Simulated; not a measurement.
## C2H8AlN: geometry relaxation (part 1 of 2)

System: C2H8AlN.
Method: RKS PBE0-D4/def2-TZVP.

The geometry is a transition state displaced along its imaginary mode. The reaction was set up to form N2–H4 and to break Al1–N2 and C3–H4 (atoms counted from 1 in the order of the input); sticks are drawn by distance alone. Figures and captions count atoms from 1; the log counts them from 0 in places.

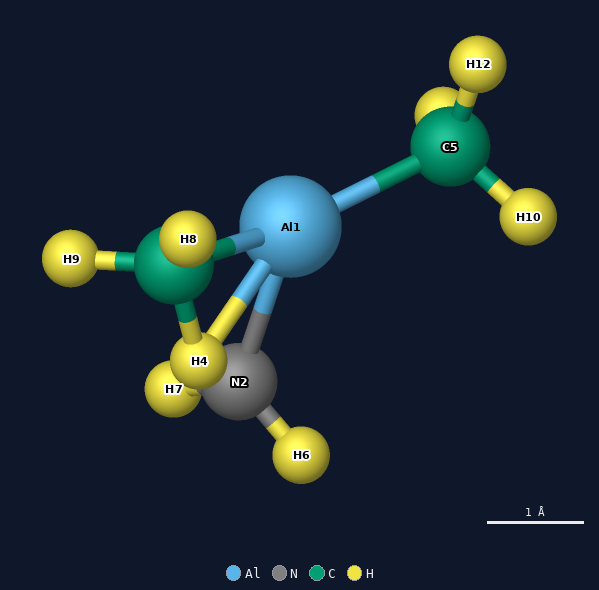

Figure 1. The input geometry (ball-and-stick view, seen at a tilt; atoms are numbered from 1 in the order of the input). Sticks mark near contacts. Bond lengths as drawn: Al–C 1.88 to 1.94 Å, Al–H 1.83 Å, Al–N 1.88 Å, C–H 1.09 to 1.25 Å and H–N 1.01 Å.

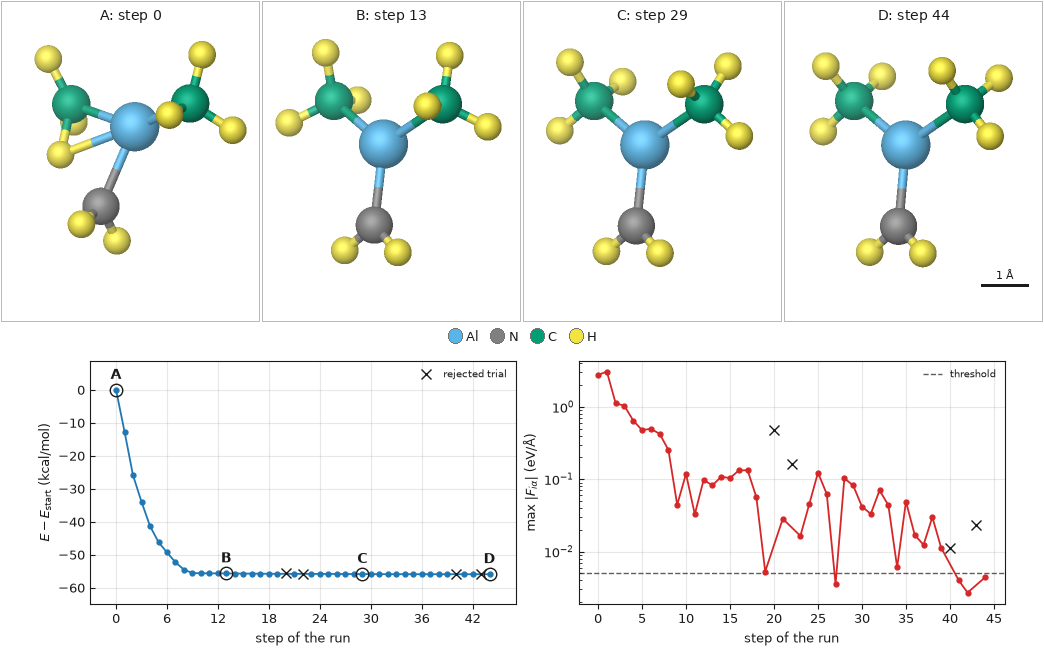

Figure 2. Frames of the relaxation (ball-and-stick view, seen at a tilt) above the curves, on which the letters mark them (the first geometry is step 0 here and step 1 in the log).

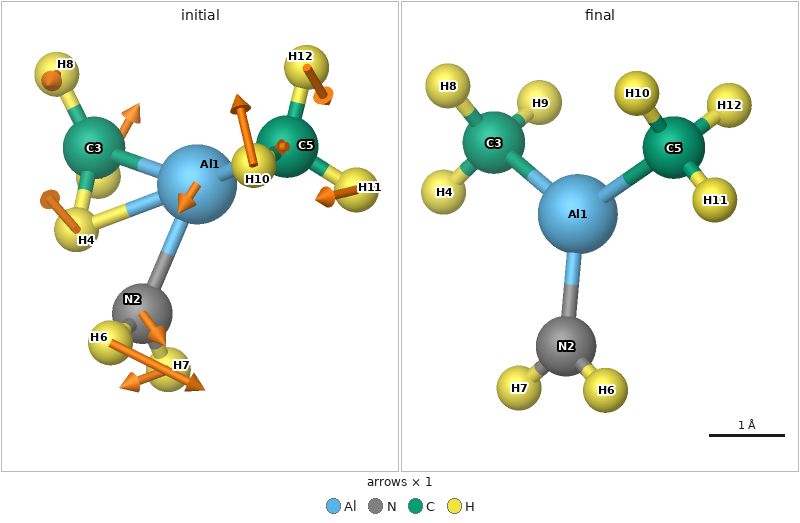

Figure 3. Before (left) and after (right) the relaxation, at one scale (ball-and-stick view, seen at a tilt). The orange arrows give the displacements, at true length. H6 moves most after the best rigid fit: 1.42 Å. Largest moves by element: H 1.42 Å, N 0.61 Å, Al 0.50 Å, C 0.22 Å. Among the contacts that change: Al1–H4 1.830 → 2.581 Å, C3–H4 1.250 → 1.093 Å, Al1–N2 1.877 → 1.774 Å, Al1–C3 1.879 → 1.954 Å. Among the angles that change: Al1–C3–H4 68.2° → 112.7°, N2–Al1–C3 86.3° → 118.4°, H4–C3–H8 134.4° → 107.6°. Over 44 geometry steps the energy falls by 55.9 kcal/mol. Largest force component: 2.8 eV/Å at the start, 0.0044 eV/Å at the end. The line search rejected the trial steps at points 20, 22, 40, 43 (counted from 0) and went back. (Atoms are counted from 1 in the order of the input.)

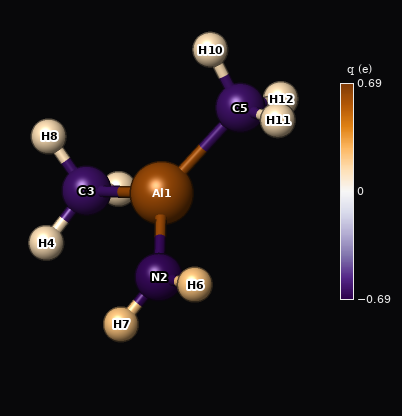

Figure 4. Mulliken charges, as the colour of each atom (ball-and-stick view, seen at a tilt; atoms are numbered from 1 in the order of the input). By element: Al +0.62, N −0.65, C −0.62 and H +0.14 to +0.23 e.

These pictures come from the run below.

Input file:
```yaml
crystal:
  periodic: [false, false, false]
  atoms:
    - {symbol: Al, position_ang: [-0.151696, 0.246046, -0.198432]}
    - {symbol: N, position_ang: [0.998369, -1.236616, -0.157188]}
    - {symbol: C, position_ang: [-1.556346, -0.997805, -0.293332]}
    - {symbol: H, position_ang: [-0.489607, -1.530105, 0.081583]}
    - {symbol: C, position_ang: [0.482811, 1.985844, 0.389960]}
    - {symbol: H, position_ang: [1.532938, -1.434951, 0.675720]}
    - {symbol: H, position_ang: [1.487357, -1.600871, -0.961011]}
    - {symbol: H, position_ang: [-2.549493, -0.855962, 0.162628]}
    - {symbol: H, position_ang: [-1.672664, -1.564717, -1.233531]}
    - {symbol: H, position_ang: [0.955893, 1.898162, 1.373184]}
    - {symbol: H, position_ang: [1.258003, 2.346741, -0.293803]}
    - {symbol: H, position_ang: [-0.295666, 2.744334, 0.454123]}
basis:
  gaussian: {orbitals: def2-TZVP}
hamiltonian: {xc: pbe0, dispersion: d4}
relax: {f_tol: 0.005, max_steps: 200}
```

Launched with:
```bash
dft run in.yaml --threads 4 --pin off --events-out ev --progress --plain --max-ram 9574MiB
```

What the program printed:
```
Functional definition: PBE0
  name "PBE0"
  cite "Adamo & Barone, J. Chem. Phys. 110, 6158 (1999) doi:10.1063/1.478522"
  cite "Perdew, Burke & Ernzerhof, Phys. Rev. Lett. 77, 3865 (1996) doi:10.1103/PhysRevLett.77.3865"
  parent pbe
  parameter a = 0.25
  parameter kappa = 0.804
  parameter beta = 0.06672455060314922
  exchange = (1 - a)*pbe_x(kappa = kappa, mu = beta*pi^2/3) + a*exact_x
  correlation = pbe_c(beta = beta)
1146 factors; their error is unknown
mean field evaluation 1: about -10267.8065 eV, gradient 8.9e1 eV
mean field evaluation 2: about -10252.0007 eV, gradient 1.1e2 eV
mean field evaluation 4: about -10284.5017 eV, gradient 7.8e0 eV
mean field evaluation 8: about -10284.6389 eV, gradient 1.9e-1 eV
mean field evaluation 16: about -10284.6443 eV, gradient 1.6e-4 eV
mean field -10284.64432391 eV, -377.9537077212 hartree, gradient 1.5e-5 eV, S^2 0.000000; 0 other end points of the search recorded, 0 dependent functions left out
the calculation of the forces begins
reference -10284.64435859 eV, -377.9537089960 hartree; 20, 20 occupied and 158, 158 virtual orbitals, 1146 factors
relax step   1: F+E_penalty+E_count = -10284.80543359 eV  Δ(F+E_penalty+E_count) = +0.000e0 eV  max|allowed force component| = 2.761e0 eV/Å  Δτ_max = 0.0000 Å  (28 SCF iters, accepted)
these checks for a lower state are left out or cut short: starts, cluster_reference, orbital_swaps, neighbouring_geometries, increment
1146 factors; their error is unknown
mean field -10285.19477207 eV, -377.9739363182 hartree, gradient 1.3e-5 eV, S^2 0.000000; 0 other end points of the search recorded, 0 dependent functions left out
[... from here on the field's lines of each further geometry are left out, up to the last ...]
relax step   2: F+E_penalty+E_count = -10285.35501270 eV  Δ(F+E_penalty+E_count) = -5.496e-1 eV  max|allowed force component| = 3.082e0 eV/Å  Δτ_max = 0.1946 Å  (31 SCF iters, accepted)
relax step   3: F+E_penalty+E_count = -10285.92869035 eV  Δ(F+E_penalty+E_count) = -5.737e-1 eV  max|allowed force component| = 1.129e0 eV/Å  Δτ_max = 0.1945 Å  (31 SCF iters, accepted)
relax step   4: F+E_penalty+E_count = -10286.27740758 eV  Δ(F+E_penalty+E_count) = -3.487e-1 eV  max|allowed force component| = 1.036e0 eV/Å  Δτ_max = 0.1948 Å  (30 SCF iters, accepted)
relax step   5: F+E_penalty+E_count = -10286.59562233 eV  Δ(F+E_penalty+E_count) = -3.182e-1 eV  max|allowed force component| = 6.477e-1 eV/Å  Δτ_max = 0.2000 Å  (29 SCF iters, accepted)
relax step   6: F+E_penalty+E_count = -10286.80639642 eV  Δ(F+E_penalty+E_count) = -2.108e-1 eV  max|allowed force component| = 4.785e-1 eV/Å  Δτ_max = 0.1923 Å  (29 SCF iters, accepted)
relax step   7: F+E_penalty+E_count = -10286.94268033 eV  Δ(F+E_penalty+E_count) = -1.363e-1 eV  max|allowed force component| = 4.982e-1 eV/Å  Δτ_max = 0.1992 Å  (29 SCF iters, accepted)
relax step   8: F+E_penalty+E_count = -10287.07198928 eV  Δ(F+E_penalty+E_count) = -1.293e-1 eV  max|allowed force component| = 4.249e-1 eV/Å  Δτ_max = 0.1989 Å  (29 SCF iters, accepted)
relax step   9: F+E_penalty+E_count = -10287.16825019 eV  Δ(F+E_penalty+E_count) = -9.626e-2 eV  max|allowed force component| = 2.550e-1 eV/Å  Δτ_max = 0.1996 Å  (29 SCF iters, accepted)
relax step  10: F+E_penalty+E_count = -10287.21317893 eV  Δ(F+E_penalty+E_count) = -4.493e-2 eV  max|allowed force component| = 4.433e-2 eV/Å  Δτ_max = 0.2000 Å  (28 SCF iters, accepted)
relax step  11: F+E_penalty+E_count = -10287.21577461 eV  Δ(F+E_penalty+E_count) = -2.596e-3 eV  max|allowed force component| = 1.190e-1 eV/Å  Δτ_max = 0.0653 Å  (28 SCF iters, accepted)
relax step  12: F+E_penalty+E_count = -10287.21706256 eV  Δ(F+E_penalty+E_count) = -1.288e-3 eV  max|allowed force component| = 3.280e-2 eV/Å  Δτ_max = 0.0404 Å  (29 SCF iters, accepted)
relax step  13: F+E_penalty+E_count = -10287.21761962 eV  Δ(F+E_penalty+E_count) = -5.571e-4 eV  max|allowed force component| = 9.796e-2 eV/Å  Δτ_max = 0.0657 Å  (29 SCF iters, accepted)
relax step  14: F+E_penalty+E_count = -10287.21826189 eV  Δ(F+E_penalty+E_count) = -6.423e-4 eV  max|allowed force component| = 8.229e-2 eV/Å  Δτ_max = 0.0274 Å  (29 SCF iters, accepted)
relax step  15: F+E_penalty+E_count = -10287.21933771 eV  Δ(F+E_penalty+E_count) = -1.076e-3 eV  max|allowed force component| = 1.083e-1 eV/Å  Δτ_max = 0.0840 Å  (27 SCF iters, accepted)
relax step  16: F+E_penalty+E_count = -10287.22002190 eV  Δ(F+E_penalty+E_count) = -6.842e-4 eV  max|allowed force component| = 1.039e-1 eV/Å  Δτ_max = 0.0356 Å  (29 SCF iters, accepted)
relax step  17: F+E_penalty+E_count = -10287.22067700 eV  Δ(F+E_penalty+E_count) = -6.551e-4 eV  max|allowed force component| = 1.324e-1 eV/Å  Δτ_max = 0.0778 Å  (28 SCF iters, accepted)
relax step  18: F+E_penalty+E_count = -10287.22141841 eV  Δ(F+E_penalty+E_count) = -7.414e-4 eV  max|allowed force component| = 1.333e-1 eV/Å  Δτ_max = 0.0441 Å  (27 SCF iters, accepted)
relax step  19: F+E_penalty+E_count = -10287.22255793 eV  Δ(F+E_penalty+E_count) = -1.140e-3 eV  max|allowed force component| = 5.640e-2 eV/Å  Δτ_max = 0.0236 Å  (30 SCF iters, accepted)
relax step  20: F+E_penalty+E_count = -10287.22328013 eV  Δ(F+E_penalty+E_count) = -7.222e-4 eV  max|allowed force component| = 5.303e-3 eV/Å  Δτ_max = 0.0384 Å  (28 SCF iters, accepted)
relax step  21: F+E_penalty+E_count = -10287.20925041 eV  Δ(F+E_penalty+E_count) = +1.403e-2 eV  max|allowed force component| = 4.763e-1 eV/Å  Δτ_max = 0.1733 Å  (28 SCF iters, rejected (line search))
relax step  22: F+E_penalty+E_count = -10287.22374646 eV  Δ(F+E_penalty+E_count) = -4.663e-4 eV  max|allowed force component| = 2.842e-2 eV/Å  Δτ_max = 0.0364 Å  (29 SCF iters, accepted)
relax step  23: F+E_penalty+E_count = -10287.22356234 eV  Δ(F+E_penalty+E_count) = +1.841e-4 eV  max|allowed force component| = 1.630e-1 eV/Å  Δτ_max = 0.0977 Å  (28 SCF iters, rejected (line search))
relax step  24: F+E_penalty+E_count = -10287.22384946 eV  Δ(F+E_penalty+E_count) = -1.030e-4 eV  max|allowed force component| = 1.647e-2 eV/Å  Δτ_max = 0.0136 Å  (30 SCF iters, accepted)
relax step  25: F+E_penalty+E_count = -10287.22442545 eV  Δ(F+E_penalty+E_count) = -5.760e-4 eV  max|allowed force component| = 4.486e-2 eV/Å  Δτ_max = 0.0487 Å  (29 SCF iters, accepted)
relax step  26: F+E_penalty+E_count = -10287.22447564 eV  Δ(F+E_penalty+E_count) = -5.019e-5 eV  max|allowed force component| = 1.236e-1 eV/Å  Δτ_max = 0.0596 Å  (29 SCF iters, accepted)
relax step  27: F+E_penalty+E_count = -10287.22518751 eV  Δ(F+E_penalty+E_count) = -7.119e-4 eV  max|allowed force component| = 6.242e-2 eV/Å  Δτ_max = 0.0098 Å  (31 SCF iters, accepted)
relax step  28: F+E_penalty+E_count = -10287.22573233 eV  Δ(F+E_penalty+E_count) = -5.448e-4 eV  max|allowed force component| = 3.566e-3 eV/Å  Δτ_max = 0.0331 Å  (29 SCF iters, accepted)
relax step  29: F+E_penalty+E_count = -10287.22622830 eV  Δ(F+E_penalty+E_count) = -4.960e-4 eV  max|allowed force component| = 1.033e-1 eV/Å  Δτ_max = 0.0958 Å  (28 SCF iters, accepted)
relax step  30: F+E_penalty+E_count = -10287.22670263 eV  Δ(F+E_penalty+E_count) = -4.743e-4 eV  max|allowed force component| = 8.208e-2 eV/Å  Δτ_max = 0.0406 Å  (29 SCF iters, accepted)
relax step  31: F+E_penalty+E_count = -10287.22722155 eV  Δ(F+E_penalty+E_count) = -5.189e-4 eV  max|allowed force component| = 4.202e-2 eV/Å  Δτ_max = 0.0394 Å  (29 SCF iters, accepted)
relax step  32: F+E_penalty+E_count = -10287.22762461 eV  Δ(F+E_penalty+E_count) = -4.031e-4 eV  max|allowed force component| = 3.319e-2 eV/Å  Δτ_max = 0.0406 Å  (29 SCF iters, accepted)
relax step  33: F+E_penalty+E_count = -10287.22783325 eV  Δ(F+E_penalty+E_count) = -2.086e-4 eV  max|allowed force component| = 7.036e-2 eV/Å  Δτ_max = 0.0622 Å  (28 SCF iters, accepted)
relax step  34: F+E_penalty+E_count = -10287.22801471 eV  Δ(F+E_penalty+E_count) = -1.815e-4 eV  max|allowed force component| = 4.372e-2 eV/Å  Δτ_max = 0.0118 Å  (29 SCF iters, accepted)
relax step  35: F+E_penalty+E_count = -10287.22826440 eV  Δ(F+E_penalty+E_count) = -2.497e-4 eV  max|allowed force component| = 6.045e-3 eV/Å  Δτ_max = 0.0291 Å  (29 SCF iters, accepted)
relax step  36: F+E_penalty+E_count = -10287.22836477 eV  Δ(F+E_penalty+E_count) = -1.004e-4 eV  max|allowed force component| = 4.924e-2 eV/Å  Δτ_max = 0.0523 Å  (28 SCF iters, accepted)
relax step  37: F+E_penalty+E_count = -10287.22849732 eV  Δ(F+E_penalty+E_count) = -1.326e-4 eV  max|allowed force component| = 1.694e-2 eV/Å  Δτ_max = 0.0081 Å  (31 SCF iters, accepted)
relax step  38: F+E_penalty+E_count = -10287.22859236 eV  Δ(F+E_penalty+E_count) = -9.504e-5 eV  max|allowed force component| = 1.242e-2 eV/Å  Δτ_max = 0.0293 Å  (29 SCF iters, accepted)
relax step  39: F+E_penalty+E_count = -10287.22864639 eV  Δ(F+E_penalty+E_count) = -5.402e-5 eV  max|allowed force component| = 2.996e-2 eV/Å  Δτ_max = 0.0435 Å  (29 SCF iters, accepted)
relax step  40: F+E_penalty+E_count = -10287.22869146 eV  Δ(F+E_penalty+E_count) = -4.508e-5 eV  max|allowed force component| = 1.129e-2 eV/Å  Δτ_max = 0.0038 Å  (31 SCF iters, accepted)
relax step  41: F+E_penalty+E_count = -10287.22868861 eV  Δ(F+E_penalty+E_count) = +2.853e-6 eV  max|allowed force component| = 1.132e-2 eV/Å  Δτ_max = 0.0154 Å  (29 SCF iters, rejected (line search))
relax step  42: F+E_penalty+E_count = -10287.22871786 eV  Δ(F+E_penalty+E_count) = -2.640e-5 eV  max|allowed force component| = 4.005e-3 eV/Å  Δτ_max = 0.0075 Å  (30 SCF iters, accepted)
relax step  43: F+E_penalty+E_count = -10287.22874435 eV  Δ(F+E_penalty+E_count) = -2.649e-5 eV  max|allowed force component| = 2.707e-3 eV/Å  Δτ_max = 0.0200 Å  (28 SCF iters, accepted)
relax step  44: F+E_penalty+E_count = -10287.22873182 eV  Δ(F+E_penalty+E_count) = +1.253e-5 eV  max|allowed force component| = 2.343e-2 eV/Å  Δτ_max = 0.0386 Å  (28 SCF iters, rejected (line search))
the calculation of the forces begins
reference -10287.06951218 eV, -378.0428317464 hartree; 20, 20 occupied and 158, 158 virtual orbitals, 1146 factors
relax step  45: F+E_penalty+E_count = -10287.22876217 eV  Δ(F+E_penalty+E_count) = -1.782e-5 eV  max|allowed force component| = 4.419e-3 eV/Å  Δτ_max = 0.0190 Å  (29 SCF iters, accepted)
1146 factors; their error is unknown
mean field -10287.06947758 eV, -378.0428304749 hartree, gradient 3.8e-5 eV, S^2 0.000000; 1 other end points of the search recorded, 0 dependent functions left out
the calculation of the forces begins
reference -10287.06951218 eV, -378.0428317464 hartree; 20, 20 occupied and 158, 158 virtual orbitals, 1146 factors
Total energy: -10287.22879677 eV, -378.0486853472 hartree
Atom 0 at     0.147684    -0.103863    -0.016854 Å, force    -0.000635    -0.001884     0.000512 eV/Å
Atom 1 at     1.594224    -1.117116    -0.184700 Å, force     0.002788     0.000178    -0.000377 eV/Å
Atom 2 at    -1.604776    -0.947295    -0.204253 Å, force    -0.003068    -0.000923    -0.001045 eV/Å
Atom 3 at    -1.538356    -2.023950    -0.381922 Å, force    -0.000481     0.003075     0.000488 eV/Å
Atom 4 at     0.385507     1.801173     0.345947 Å, force     0.000427     0.004419    -0.000412 eV/Å
Atom 5 at     2.542577    -0.786618    -0.108594 Å, force    -0.000664    -0.000464    -0.000104 eV/Å
Atom 6 at     1.589264    -2.106928    -0.370721 Å, force    -0.001814     0.001226     0.000531 eV/Å
Atom 7 at    -2.215394    -0.797427     0.692370 Å, force     0.002306    -0.000562    -0.002699 eV/Å
Atom 8 at    -2.166904    -0.510145    -1.036377 Å, force     0.001604    -0.001391     0.002911 eV/Å
Atom 9 at    -0.086297     2.085829     1.292399 Å, force     0.001013    -0.000976    -0.002533 eV/Å
Atom 10 at     1.437812     2.092109     0.402266 Å, force    -0.002881    -0.000683     0.000132 eV/Å
Atom 11 at    -0.085443     2.414331    -0.429658 Å, force     0.001405    -0.002017     0.002596 eV/Å
Dipole moment:     0.109221    -0.076338    -0.012902 e Å
```

Trajectory as extended XYZ (Å, eV, eV/Å), 18 of the 45 frames kept, from step=1 to step=45:
```
12
Properties=species:S:1:pos:R:3:forces:R:3 step=1 energy=-10284.80543
Al   -0.1517    0.2460   -0.1984    0.6700  -0.1348  -0.0755
N     0.9984   -1.2366   -0.1572    1.4721   0.6079  -0.1671
C    -1.5563   -0.9978   -0.2933   -0.2851  -0.2145  -0.3149
H    -0.4896   -1.5301    0.0816   -2.7614  -0.4517   0.3303
C     0.4828    1.9858    0.3900   -0.0481   0.0485  -0.0690
H     1.5329   -1.4350    0.6757    0.2727   0.0046  -0.0462
H     1.4874   -1.6009   -0.9610    0.1977   0.0027   0.0310
H    -2.5495   -0.8560    0.1626    0.5432  -0.2796   0.1394
H    -1.6727   -1.5647   -1.2335    0.0168   0.3201   0.1575
H     0.9559    1.8982    1.3732   -0.0148  -0.0258   0.0119
H     1.2580    2.3467   -0.2938   -0.0119   0.0190  -0.0062
H    -0.2957    2.7443    0.4541   -0.0512   0.1036   0.0086
```

Timing: the PBE0-D4/def2-TZVP run behind this (12 atoms in its input) took 3.7 min (wall time) on 4 threads of Intel Xeon at 2.5 GHz. The host was shared with other jobs. The program was a development build.
